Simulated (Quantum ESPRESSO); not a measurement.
# The L₃ edge of Pd

Palladium (Pd), cubic, space group Fm3̄m (No. 225), with a = 3.893 Å. The absorbing Pd atom has 12 Pd at 2.75 Å as nearest neighbours. Quantum ESPRESSO's XSpectra gave the spectrum, with PBE and dipole transitions into the empty bands. One of the 8 atoms of the repeated cell carries a core hole, and the excited electron sits in the lowest empty state. Each line is drawn as a Lorentzian of 1.12 eV half width that widens to 1.75 eV at 25 eV.

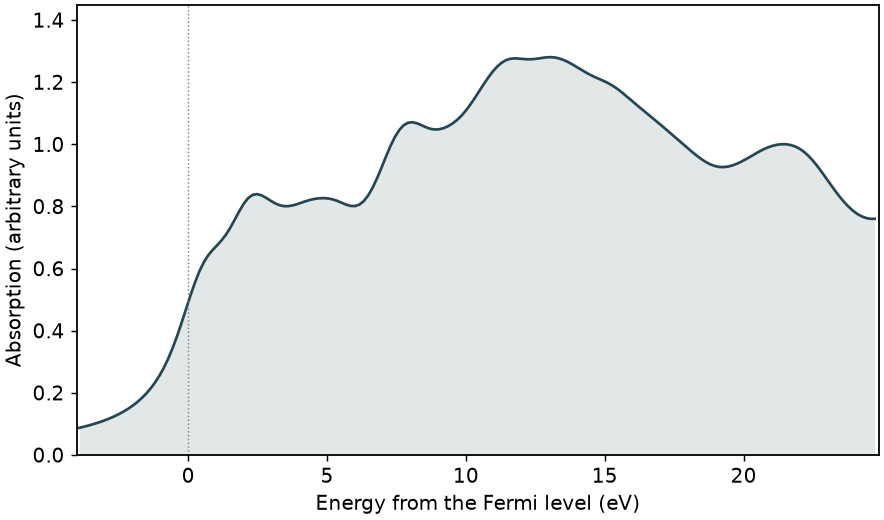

From a 2p level the dipole rule allows empty d and s states of the Pd atom; the d states dominate as a rule. The curve peaks 13.0 eV above the Fermi level; further maxima stand at 2.5 eV, 4.8 eV, 8.0 eV and 21.4 eV. The L₂ edge, which follows at higher energy, isn't included. With holes 5.5 Å apart the shape may not be converged with the size of the cell.

Values given without a source come from calculations.

Run times and hardware (PBE, Pd, cutoff 40 Ry), all on 4 MPI ranks of Arm Neoverse V1, shared host:

| program | run | atoms | k-mesh | core hole | wall time |
| --- | --- | --- | --- | --- | --- |
| Quantum ESPRESSO's pw.x | SCF | 1 | 12×12×12 | – | 2.9 s |
| Quantum ESPRESSO's pw.x | SCF | 8 | 6×6×6 | XCH | 34 s |
| Quantum ESPRESSO's xspectra.x | absorption spectrum | 8 | 5×5×5 | XCH | 2.1 min |

Each time is that of one step. Some steps read the files of earlier runs, which need not all be listed here.

[This study's Quantum ESPRESSO runs used version 7.5.]
